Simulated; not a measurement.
## How CaCu2S2 absorbs and reflects light

Aim: the dielectric function of CaCu2S2, and the optical constants that follow from it.

Program: an electronic-structure code. Level of theory: DFT, PBE, plane-wave PAW, default files, scalar-relativistic, independent-particle optical response without local fields. Results are calculated unless marked as measured.

**1. The structure**

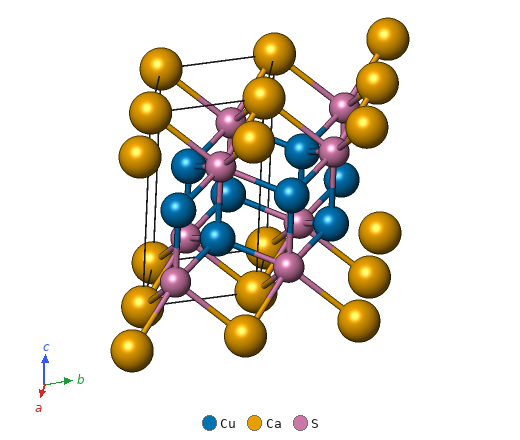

The cell as given, slightly off an axis (copper blue, calcium orange, sulfur pink). 2×2×1 cells are drawn. Bonds to atoms that aren't drawn are left out. Some periodic images of atoms are drawn too.

Coordinates:

```cif
data_structure
_symmetry_space_group_name_H-M 'P 1'
_symmetry_Int_Tables_number 1
_cell_length_a 3.9400
_cell_length_b 3.9400
_cell_length_c 6.5230
_cell_angle_alpha 90.000
_cell_angle_beta 90.000
_cell_angle_gamma 120.000
_cell_volume 87.69
loop_
_atom_site_label
_atom_site_type_symbol
_atom_site_fract_x
_atom_site_fract_y
_atom_site_fract_z
_atom_site_occupancy
Cu1 Cu 0.66667 0.33333 0.62351 1
Cu2 Cu 0.33333 0.66667 0.37649 1
Ca3 Ca 0.00000 0.00000 0.00000 1
S4 S 0.66667 0.33333 0.25370 1
S5 S 0.33333 0.66667 0.74630 1
```

**2. Ground state and bands**

First the ground state: is it a metal or has it a gap?

This step: DFT, PBE, plane-wave PAW, default files, scalar-relativistic, ground state.

The input, input.yaml:

```yaml
crystal:
  lattice:
    - [3.9399999606, 0.0, 0.0]
    - [-1.9699999803, 3.4121400568, 0.0]
    - [0.0, 0.0, 6.523]
  atoms:
    - { symbol: Cu, position: [0.6666666667, 0.3333333333, 0.62351] }
    - { symbol: Cu, position: [0.3333333333, 0.6666666667, 0.37649] }
    - { symbol: Ca, position: [0.0, 0.0, 0.0] }
    - { symbol: S, position: [0.6666666667, 0.3333333333, 0.2537] }
    - { symbol: S, position: [0.3333333333, 0.6666666667, 0.7463] }
kpoints:
  mp_grid: { grid: [7, 7, 4] }
  band_path:
    path:
      - [[0.0, 0.0, 0.0], [0.5, 0.0, 0.0], [0.33333333, 0.33333333, 0.0], [0.0, 0.0, 0.0], [0.0, 0.0, 0.5], [0.5, 0.0, 0.5], [0.33333333, 0.33333333, 0.5], [0.0, 0.0, 0.5]]
      - [[0.5, 0.0, 0.5], [0.5, 0.0, 0.0]]
      - [[0.33333333, 0.33333333, 0.0], [0.33333333, 0.33333333, 0.5]]
    npoints: 6
scf:
  occupations: { method: fermi_dirac, width: 0.05 }
  n_extra_bands: 9
hamiltonian:
  xc: pbe
  pseudopotentials: { kind: paw }
output:
  forces: true
  stress: true
  populations: true
  write_bands: true
  write_density: true
  write_potential: true
  elf: true
  volumetric_format: npy
```

Started as:

```console
dft run input.yaml --threads 4 --pin off --max-ram 8192MiB --backend cpu --events-out ev --progress --plain --runs-dir out
```

Numbers of over 12 decimals in the logs are rounded to 6 here.

Log:

```text
scf.n_extra_bands = 9 over 30 filled bands (N_el = 60.0): the run solves 39 bands
Engine: dft, aarch64-unknown-linux-gnu
Pseudopotentials: kind: paw
Pseudopotential: Cu, paw, valence charge 19, recommended cutoff 420 eV (normal), Cu.paw
Pseudopotential: Ca, paw, valence charge 10, recommended cutoff 420 eV (normal), Ca.paw
Pseudopotential: S, paw, valence charge 6, recommended cutoff 420 eV (normal), S.paw
Functional definition: PBE
  parameter kappa = 0.804
  parameter beta = 0.066725
  exchange = pbe_x(kappa = kappa, mu = beta*pi^2/3)
  correlation = pbe_c(beta = beta)
Crystal: 5 atoms, lattice volume = 87.694 Å³
Basis set: ecut = 420 eV, 1761 PW (Γ), exchange–correlation on 54×54×90 points (8 copies of the dense FFT grid, shifted against one another)
Bands: 39, of which v1, the nominal top of the filled ones, is band 30 counted from 1 (29 counted from 0)
Symmetry: 12 space group operations
Space group: P-3m1 (ITA 164), of the structure as read, at distance tolerance 4.4e-5 Å
k-points: 28 of 196
Non-local potential: Cu, projectors of the file, l = 0: 3, l = 1: 2, l = 2: 3, l = 3: 1
Non-local potential: Ca, projectors of the file, l = 0: 3, l = 1: 2, l = 2: 2
Non-local potential: S, projectors of the file, l = 0: 2, l = 1: 2, l = 2: 2
PAW form: soft (Blöchl's): semilocal exchange-correlation on the pseudo side does not see the compensation charge
PAW one-centre angular grid: Cu, 590 points (default); XC on 64 Gauss nodes
PAW one-centre angular grid: Ca, 110 points (default); XC on 64 Gauss nodes
PAW one-centre angular grid: S, 110 points (default); XC on 64 Gauss nodes
Initial density: superposition of atomic densities (neutral atoms: chi_scale 0, normalization atom), corrected by the library's trained network
Initial wavefunctions: pseudopotential atomic-orbital guess
Functional: x = pbe(κ = 0.804, μ = 0.219515), c = pbe(β = 0.066725)
SCF iter   1: F=—  HF=-16876.012307 eV  |F-HF|=—  |Δ(HF+E_count)|=         —  Δρ=1.44e-3  dr2=1.91e-3  ethr=1.77e-3  ⟨swp⟩=8.6  Hψ=5184  notcnv=0  defer=10
preconditioner: auto → Resta (q_TF=auto, 2.561 Å⁻¹)  ε∞=6.6  [insulator: Δε(μ)=1.075 eV  Ē_g=10.888 eV  σ=0.050 eV  W_gap=1.00  n_scr=22 (ndim 8)  ℏωp=25.7 eV  f_vac=0.020  D(μ)=0.00/eV (n_scr^D=0)  ε∞_Penn≈6.6]
SCF iter   2: F=—  HF=-16876.013129 eV  |F-HF|=—  |Δ(HF+E_count)|=   8.22e-4  Δρ=1.87e-3  dr2=2.63e-3  ethr=3.19e-6  ⟨swp⟩=2.0  Hψ=1932  notcnv=0  defer=23
SCF iter   3: F=—  HF=-16876.012733 eV  |F-HF|=—  |Δ(HF+E_count)|=   3.96e-4  Δρ=4.86e-4  dr2=3.19e-4  ethr=3.19e-6  ⟨swp⟩=2.0  Hψ=1331  notcnv=0  defer=23
SCF iter   4: F=—  HF=-16876.012774 eV  |F-HF|=—  |Δ(HF+E_count)|=   4.01e-5  Δρ=3.87e-4  dr2=1.27e-4  ethr=5.32e-7  ⟨swp⟩=2.0  Hψ=1476  notcnv=0  defer=23
SCF iter   5: F=—  HF=-16876.012775 eV  |F-HF|=—  |Δ(HF+E_count)|=   1.35e-6  Δρ=5.75e-5  dr2=2.53e-6  ethr=2.12e-7  ⟨swp⟩=2.0  Hψ=1351  notcnv=0  defer=23
SCF iter   6: F=—  HF=-16876.012665 eV  |F-HF|=—  |Δ(HF+E_count)|=   1.10e-4  Δρ=2.52e-5  dr2=5.51e-7  ethr=4.22e-9  ⟨swp⟩=2.0  Hψ=1590  notcnv=0  defer=23
SCF iter   7: F=-16876.012665 eV  HF=-16876.012665 eV  |F-HF|=4.81e-9  |Δ(HF+E_count)|=   3.29e-8  Δρ=3.65e-6  dr2=1.82e-8  ethr=1.67e-10  ⟨swp⟩=10.4  Hψ=7433  notcnv=0
SCF 1 converged in 7 iterations: F = -16876.012665 eV  dr2 = 1.82e-8
  greatest PAW one-centre occupation: 1.000 electrons in one spin orbital (limit 2), on the Cu atom at site 1 (counted from 0), in its partial waves of l = 0
NSCF: frozen V_eff on 57 k-points
SCF converged after 7 iterations
Free energy (F): -16876.012665 eV
Harris-Foulkes:  -16876.012665 eV  (|F-HF|=4.81e-9)
Internal energy: -16876.012664 eV  (E = F + TS)
E sigma→0 (E₀):  -16876.012664 eV
Entropy (-TS):   -0.000000 eV (-0.000 meV/atom)
Fermi energy:    10.552110 eV
--- Per-component energies (eV) ---
  E_band       = -1027.869709
  E_kinetic    = 1095.662920
  E_local      = -12430.662837  (includes V_loc(G=0)·N_el)
  E_nonlocal   = 919.877953
  E_hartree    = 5487.279601
  E_xc         = -510.180687
  E_vxc        = -576.809197  (∫ρ·V_xc dr)
  E_paw        = -5402.330552  (= ΣΔE_a)
  E_vpaw       = -1010.503787  (= ΣTr[D̂ρ^β])
  E_aug_tail   = 0.000607  (compensation charges beyond the density's cutoff)
  E_ewald      = -6035.659669
  E_smearing   = -0.000000  (= −TS)
  E_closure    = 0.000000  (closes the sum)
  Σ components = -16876.012665   (vs F -16876.012665, Δ=0.00e0)
--- Forces (eV/Å), atoms counted from 1 ---
  atom   1  Cu    -0.00000000    -0.00000000     0.00544654
  atom   2  Cu    -0.00000000    -0.00000000    -0.00544654
  atom   3  Ca    -0.00000000     0.00000000     0.00000000
  atom   4  S     -0.00000000     0.00000000     0.25957538
  atom   5  S     -0.00000000     0.00000000    -0.25957538
  max |Σ_I F_I| component: 2.31e-17 eV/Å
--- Stress (GPa, compression-positive) ---
       -0.788793       0.000000      -0.000000
        0.000000      -0.788793       0.000000
        0.000000       0.000000      -0.557692
  P = ⅓ Tr σ = -0.7118 GPa (-7.118 kbar)
--- Band table (eV; the first three rows and the last of 28) ---
  k-point 0: bands = [... 26 lower, 9.3519, 9.8486, 9.9871, 9.9871, 11.0641, 12.2349, 12.7738, 13.2567, ... 5 higher]
  k-point 1: bands = [... 26 lower, 9.3786, 9.4834, 9.8559, 9.8559, 11.7656, 12.1903, 13.0661, 13.3243, ... 5 higher]
  k-point 2: bands = [... 26 lower, 9.4250, 9.4250, 9.7103, 9.7103, 11.9735, 12.3341, 13.3244, 13.3244, ... 5 higher]
  k-point 27: bands = [... 26 lower, 8.2784, 8.7596, 9.0047, 9.2359, 12.8452, 13.1689, 14.1317, 14.5232, ... 5 higher]
--- Löwdin populations: 5 sites ---
  site symbol       q [e]
     0     Cu     18.4604
     1     Cu     18.4604
     2     Ca      8.4047
     3      S      6.9820
     4      S      6.9820
  spilling = 0.011842 (of n_electrons = 60.000000)
```

Run time: 3.9 s. Hardware: 4 threads of Arm Neoverse V1, shared host; peak memory 0.43 GiB.

Reading the cycles: dr2 is the Hartree energy of the density residual (eV), the measure of convergence; HF is the Harris–Foulkes estimate of the energy, which meets the free energy F at convergence.

This step gave:

* free energy: -16876.0127 eV
* Fermi energy: 10.55 eV
* gap by band count: 1.077 eV
* electrons: 60
* symmetry operations: 12
* pressure: -0.7118 GPa
* volume: 87.69 Å³
* gap on the path: 1.077 eV
* least direct gap on the path: 1.077 eV

There is a gap, 1.08 eV on the path, so no carriers' term is needed. The cell is left with a pressure of -0.7 GPa and forces up to 0.26 eV/Å, as it stands unrelaxed at this level.

The electronic bands at the labelled points (eV, zero at the Fermi level; v1 is the highest filled band, c1 the lowest empty one):

```
    point     v4     v3     v2     v1    c1    c2    c3    c4
        Γ  -1.20  -0.70  -0.56  -0.56  0.51  1.68  2.22  2.71
        M  -2.19  -2.15  -1.98  -1.18  1.46  2.71  3.42  4.49
        K  -2.35  -1.96  -1.96  -1.17  2.95  3.00  3.00  3.59
        Γ  -1.20  -0.70  -0.56  -0.56  0.51  1.68  2.22  2.71
        A  -1.13  -1.13  -0.84  -0.84  1.42  1.78  2.77  2.77
        L  -2.18  -2.15  -1.33  -1.04  1.41  2.39  2.44  3.69
        H  -2.32  -1.68  -1.68  -1.34  2.55  2.55  3.60  4.05
        A  -1.13  -1.13  -0.84  -0.84  1.42  1.78  2.77  2.77
jump to L  -2.18  -2.15  -1.33  -1.04  1.41  2.39  2.44  3.69
        M  -2.19  -2.15  -1.98  -1.18  1.46  2.71  3.42  4.49
jump to K  -2.35  -1.96  -1.96  -1.17  2.95  3.00  3.00  3.59
        H  -2.32  -1.68  -1.68  -1.34  2.55  2.55  3.60  4.05
```

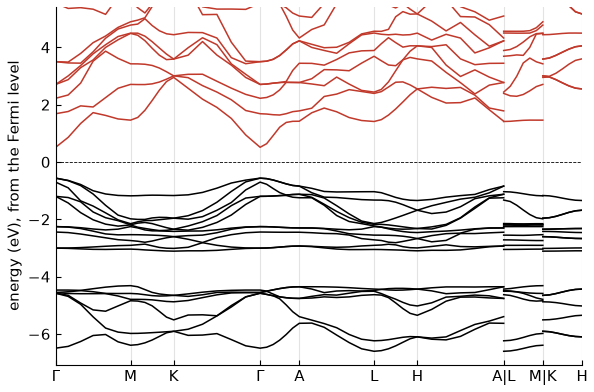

Electronic bands along the path; lines of filled and empty bands in two colours.

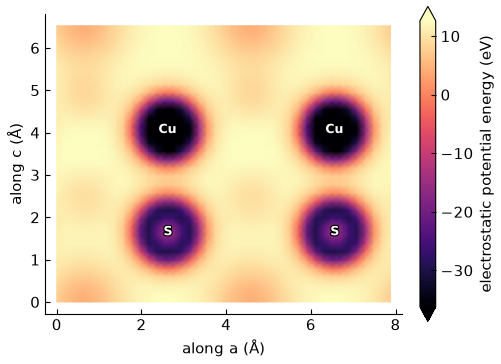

Electrostatic potential energy in the ac plane at fractional y = 0.333, with atoms of Cu and S within 0.2 Å of it. With pseudopotentials it is smooth inside the atoms' cores, unlike the true potential.

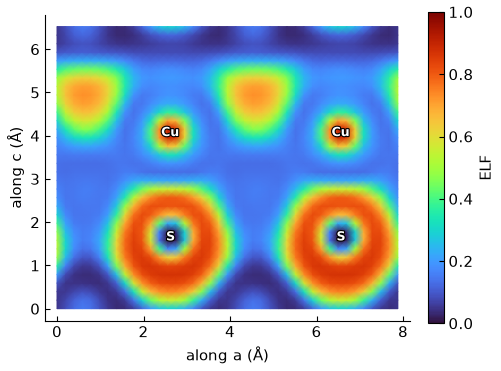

ELF in the ac plane at fractional y = 0.333, with atoms of Cu and S within 0.2 Å of it. It is the smooth field of the valence electrons, not physical close to the nuclei.

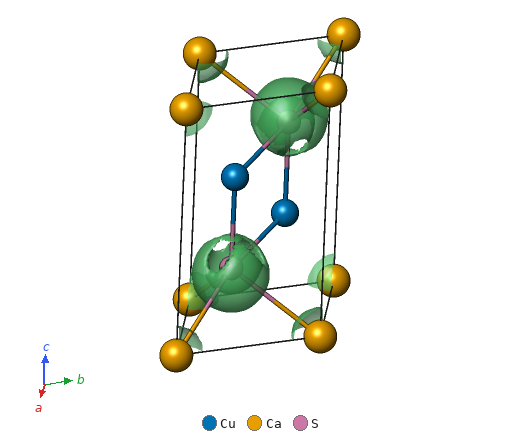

Surface of ELF = 0.82. Bonds to atoms that aren't drawn are left out.

**3. Spectrum**

The spectrum is a sum over vertical transitions between filled and empty bands at the fixed density, so many empty bands are needed.

This step: DFT, PBE, plane-wave PAW, default files, scalar-relativistic, independent-particle optical response without local fields.

input.yaml, the sections that differ from step 2:

```yaml
kpoints:
  mp_grid: { grid: [7, 7, 4] }
scf:
  occupations: { method: fixed }
output:
  optics:
    e_range: [0, 20]
    de: 0.05
    sigma: 0.1
    nscf_kmesh: { grid: [6, 6, 4] }
    bands: { spectra_wanted_up_to: 20 }
# crystal, hamiltonian: as in step 2
```

Log:

```text
[...]
Crystal: 5 atoms, lattice volume = 87.694 Å³
Basis set: ecut = 420 eV, 1761 PW (Γ)
Bands: 36, of which v1, the nominal top of the filled ones, is band 30 counted from 1 (29 counted from 0)
Symmetry: 12 space group operations
[...]
k-points: 28 of 196
[...]
SCF iter   1: F=—  HF=-16876.012486 eV  |F-HF|=—  |Δ(HF+E_count)|=         —  Δρ=1.43e-3  dr2=1.54e-3  ethr=1.77e-3  ⟨swp⟩=4.5  Hψ=3668  notcnv=0  defer=97
[...]
SCF iter  11: F=-16876.012622 eV  HF=-16876.012622 eV  |F-HF|=3.64e-12  |Δ(HF+E_count)|=  3.64e-12  Δρ=6.86e-8  dr2=3.49e-12  ethr=1.00e-12  ⟨swp⟩=8.8  Hψ=4291  notcnv=0
SCF 1 converged in 11 iterations: F = -16876.012622 eV  dr2 = 3.49e-12
[...]
NSCF: frozen V_eff on 24 k-points
output.optics: what the bands over the 77 summed would add to eps1, eps2 and the energy-loss function is held between a lower and an upper bound (9 Lanczos steps). eps1, eps2 and their loss function (loss_summed_bands) are given on every row as the summed bands alone make them. Along an axis, on a row where the two bounds hold the loss function to about 1 % of the greater of itself and 0.5 % of |1/eps|, its cell (loss_completed) is given, with the completed eps1 and eps2 that it is formed of (a cell that is left empty reads nan in the table and null in the record). The two bounds hold it so along every axis on all 401 rows up to 20.000 eV. [rest of the remark cut]
SCF converged after 11 iterations
Free energy (F): -16876.012622 eV
[...]
Internal energy: -16876.012622 eV  (E = F + TS)
E sigma→0 (E₀):  -16876.012622 eV
Fermi energy:    9.987047 eV
[...]
--- Band table (eV; the first three rows and the last of 28) ---
  k-point 0: bands = [... 26 lower, 9.3519, 9.8485, 9.9870, 9.9870, 11.0641, 12.2349, 12.7738, 13.2566, ... 2 higher]
  k-point 1: bands = [... 26 lower, 9.3786, 9.4834, 9.8559, 9.8559, 11.7656, 12.1903, 13.0660, 13.3242, ... 2 higher]
  k-point 2: bands = [... 26 lower, 9.4250, 9.4250, 9.7103, 9.7103, 11.9735, 12.3341, 13.3243, 13.3243, ... 2 higher]
  k-point 27: bands = [... 26 lower, 8.2784, 8.7596, 9.0047, 9.2359, 12.8451, 13.1689, 14.1317, 14.5232, ... 2 higher]
```

Wall time 82 s (4 threads); peak memory 1.2 GiB.

Read-outs, printed or worked out from the files:

```
electronic dielectric constant ε∞, mean over x, y and z (by symmetry where fewer were run)                                                          : 8.792
absorption onset, first axis (α over 10⁴ cm⁻¹, or the direct gap if that lies higher)                                                               : 1.173 eV
main peak of Im epsilon, first axis                                                                                                                 : 3.562 eV
photocurrent from vertical transitions in a film 500 nm thick on a perfect mirror (two passes), AM1.5G, no front reflection, all carriers collected : 39.89 mA/cm²
least direct gap on the mesh                                                                                                                        : 1.077 eV
bands summed                                                                                                                                        : 77
spectra valid up to                                                                                                                                 : 28.02 eV
program's estimate of the k-sum error in Im epsilon                                                                                                 : 0.06 %
electrons in the f-sum                                                                                                                              : 25.77
```

The Im ε has structure finer than the step of the table below, so its rows give means over 1 eV, whole bins alone (the curve runs from 0 to 20 eV). Peaks (eV: height): E ∥ x or y 3.5: 10.3, 7.0: 9.13, 7.9: 7.37; E ∥ z 3.0: 14.9, 7.0: 10.6.

Table of Im ε by photon energy; means over each step:

| photon energy (eV) | E ∥ x or y | E ∥ z |
| --- | --- | --- |
| 1 | 0.308 | 0.281 |
| 2 | 1.82 | 1.66 |
| 3 | 7.85 | 10.3 |
| 4 | 8.18 | 7.46 |
| 5 | 6.32 | 7.33 |
| 6 | 7.27 | 6.67 |
| 7 | 8.04 | 8.54 |
| 8 | 6.82 | 6.03 |
| 9 | 4.63 | 4.13 |
| 10 | 2.20 | 2.37 |
| 11 | 1.87 | 1.96 |
| 12 | 1.74 | 1.71 |
| 13 | 1.21 | 1.20 |
| 14 | 0.979 | 1.02 |
| 15 | 0.711 | 0.923 |
| 16 | 0.737 | 0.822 |
| 17 | 0.579 | 0.529 |
| 18 | 0.517 | 0.323 |
| 19 | 0.351 | 0.307 |

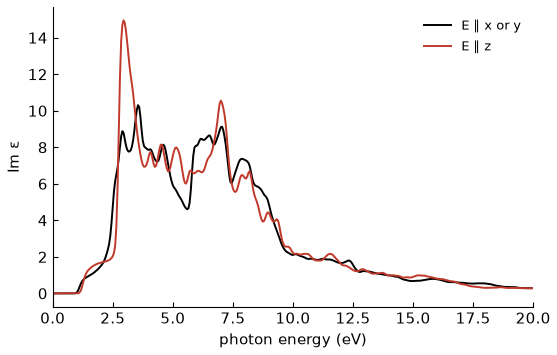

Im ε, plotted against photon energy.

Table of Re ε by photon energy:

```
photon energy (eV)  E ∥ x or y   E ∥ z
                 0        8.67    9.03
                 2        11.0    11.1
                 4        5.06    5.33
                 6        4.74    3.12
                 8      -0.810   -1.02
                10       -1.65   -1.71
                12      -0.727   -1.05
                14      -0.423  -0.363
                16     -0.0306  -0.186
                18       0.173   0.164
                20       0.459   0.502
```

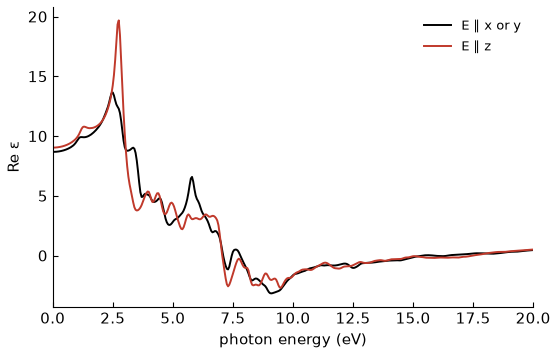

Re ε, plotted against photon energy.

Refractive index n and extinction k against photon energy:

```
photon energy (eV)  n, E ∥ x or y  k, E ∥ x or y  n, E ∥ z  k, E ∥ z
                 0           2.94              0      3.01         0
                 2           3.33          0.224      3.34     0.252
                 4           2.68           1.46      2.70      1.39
                 6           2.66           1.52      2.29      1.46
                 8           1.81           2.02      1.64      1.93
                10          0.716           1.47     0.739      1.50
                12          0.737           1.13     0.659      1.22
                14          0.570          0.865     0.584     0.839
                16          0.609          0.634     0.566     0.711
                18          0.610          0.446     0.504     0.300
                20          0.706          0.200     0.735     0.197
```

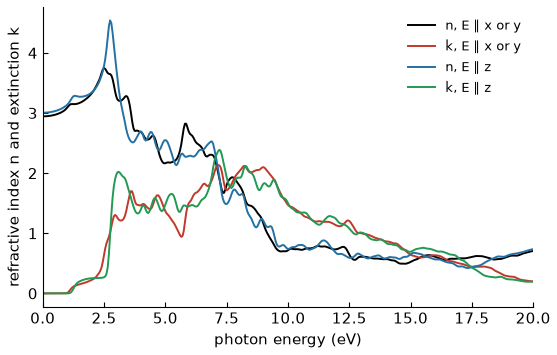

Refractive index n and extinction k against photon energy.

The loss function −Im 1/ε at q → 0 has structure finer than the step of the table below, so its rows give means over 2 eV, whole bins alone (the curve runs from 0 to 20 eV). Peaks (eV: height): E ∥ x or y 18.4: 2.01; E ∥ z 17.8: 2.84.

The loss function −Im 1/ε at q → 0 by energy loss; means over each step:

```
energy loss (eV)  E ∥ x or y   E ∥ z
               2      0.0174  0.0130
               4      0.0878  0.0917
               6       0.109   0.116
               8       0.142   0.156
              10       0.280   0.287
              12       0.491   0.497
              14       0.901   0.893
              16        1.45    1.22
              18        1.77    2.16
```

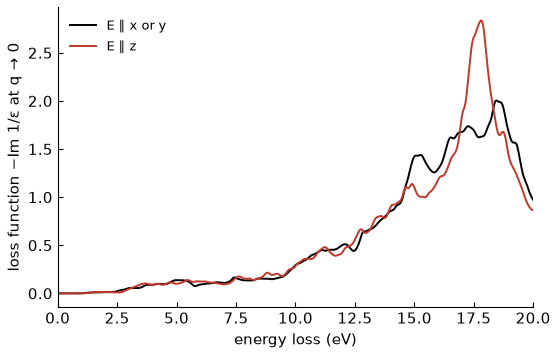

Loss function −Im 1/ε at q → 0, plotted against energy loss.

Values under 1 per cm are given as 1. Absorption coefficient against photon energy:

```csv
photon energy (eV),E ∥ x or y (1/cm),E ∥ z (1/cm)
0.00,1,1
2.00,45415,51005
4.00,5.9e5,5.6e5
6.00,9.3e5,8.9e5
8.00,1.6e6,1.6e6
10.00,1.5e6,1.5e6
12.00,1.4e6,1.5e6
14.00,1.2e6,1.2e6
16.00,1.0e6,1.2e6
18.00,8.1e5,5.5e5
20.00,4.0e5,4.0e5
```

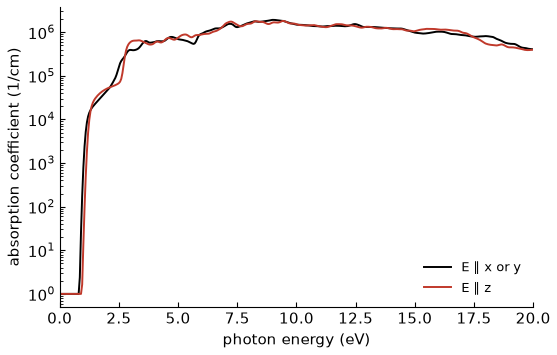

Absorption coefficient, plotted against photon energy.

From ε follow the optical constants at some laser and lamp lines:

```
wavelength (nm)  n xy   k xy  R (%) xy     1/α xy   n z    k z  R (%) z      1/α z
           1550  3.02  0.000      25.3  over 1 mm  3.08  0.000     26.0  over 1 mm
            800  3.18  0.156      27.3     408 nm  3.27  0.209     28.4     305 nm
            450  3.65  1.023      35.6      35 nm  4.54  1.011     42.7      35 nm
            405  3.22  1.249      33.5      26 nm  3.53  2.016     42.6      16 nm
            365  3.28  1.354      34.9      21 nm  2.75  1.873     37.4      16 nm
            248  2.17  1.369      27.2      14 nm  2.55  1.475     31.0      13 nm
            193  2.45  1.742      34.4     8.8 nm  2.39  1.519     30.7      10 nm
```

Rows near the edge hang on the gap, which this functional as a rule makes too small, and phonon-assisted absorption is left out.

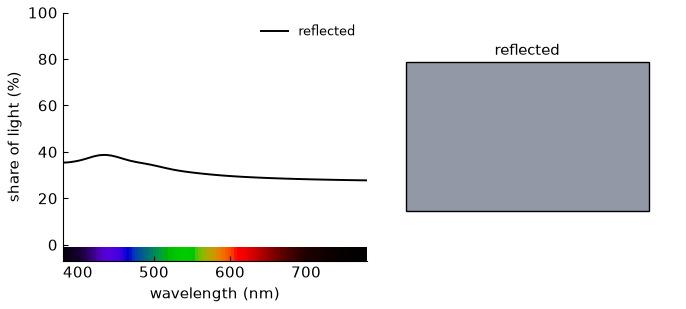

Light reflected across the visible range, with the colour that it makes of daylight (sRGB).

A polished face would reflect 31 % of daylight and look faintly blue (CIE x = 0.294, y = 0.308 under D65).

The f-sum over the summed bands holds 25.8 of the cell's 60 electrons outside the frozen cores, 28 of which lie in bands more than 12 eV below the Fermi level, whose transitions come at higher energies. Up to 20 eV the strength has a mean oscillator energy of 6.1 eV, well above the main peak, so higher transitions carry much of it.

(Continued in part 2 of 2.)

[Logs are printed without paths, hosts, clocks, repeated set-up lines and the standing remarks that a program may print on its own settings, such as how far it seeks lower states.]

[Hosts, paths, dates, database ids (printed as entryN), source tags and the programs' standing remarks are cut or masked in the printed files.]
